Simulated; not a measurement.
# Counting the atoms in a cell of WO₃

WO₃, orthorhombic, space group Pbcm (No. 57), a = 3.886 Å, b = 7.657 Å and c = 7.477 Å. The picture shows the structure after relaxing cell and atoms with PBEsol.

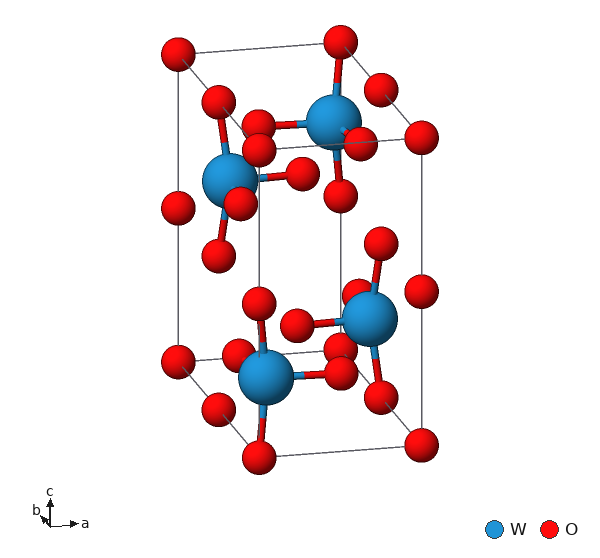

The picture shows more atoms than one cell owns: a corner is shared by eight cells, an edge by four and a face by two. That gives:

| element | place | drawn | share of each | atoms |
| --- | --- | --- | --- | --- |
| W | inside | 4 | 1 | 4 |
| O | at a corner | 8 | 1/8 | 1 |
| O | on an edge | 8 | 1/4 | 2 |
| O | on a face | 2 | 1/2 | 1 |
| O | inside | 8 | 1 | 8 |

So the cell holds 4 W and 12 O, which is four formula units of WO₃.

Its volume is 222.46 Å³ and the atoms in it weigh 927.35 u, so the density is 927.35 × 1.6605 / 222.46 = 6.92 g/cm³.

The structure is taken as given: this run doesn't tell whether it is the form that the compound takes at room conditions.

The run (cell relaxation, PBEsol, WO3, 16 atoms, k-mesh 7×4×4, cutoff 420 eV) took 7.7 min on 1 thread of Arm Neoverse V2, shared host.
